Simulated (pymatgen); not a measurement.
# Simulated X-ray powder pattern of CsFe₂As₂

CsFe₂As₂ is tetragonal, space group I4/mmm (No. 139). What is shown is a simulation from the crystal structure: Cu Kα radiation (1.5418 Å), from 10° to 85°, kinematic theory, the atoms at rest. Lines under 0.5 % of the strongest are left out.

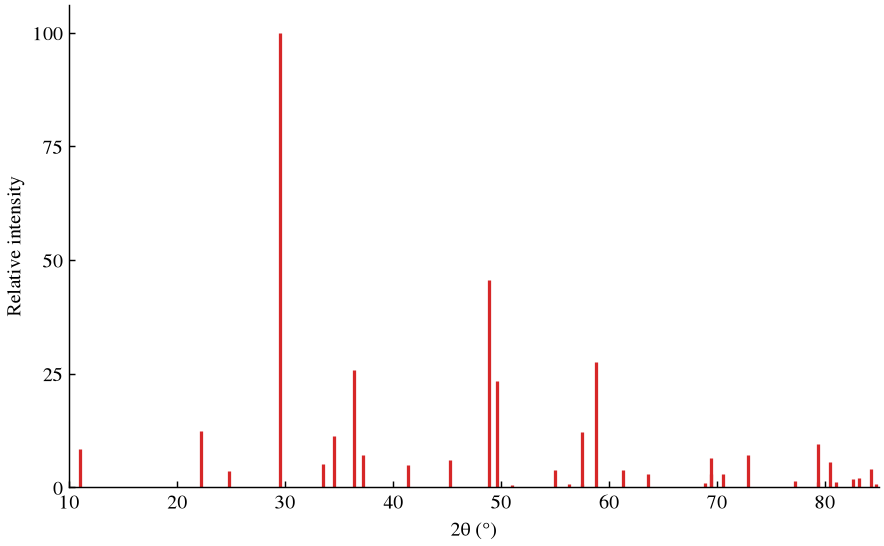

## Exercises

1. Which spacing of lattice planes gives the strongest line?
2. (200) stands at 49.66° and (004) at 22.21°. What are a and c of this tetragonal cell?
3. Where would the line at 36.38° stand with Co Kα radiation (1.79026 Å)?

## Answers

1. d = λ / (2 sin θ) = 1.5418 / (2 × sin 14.765°) = 3.025 Å; the planes are (103).
2. (200) gives a = d√(h² + k²) = 1.836 × 2.000 = 3.67 Å; (004) gives c = 4d = 4 × 4.003 = 16.01 Å.
3. The spacing stays at 2.470 Å, so sin θ = 1.79026 / (2 × 2.470) = 0.3624 and 2θ = 42.5°.

Measured cost: 1.7 s on 1 thread of Arm Neoverse V1, shared host (pymatgen, X-ray powder pattern, CsFe2As2).
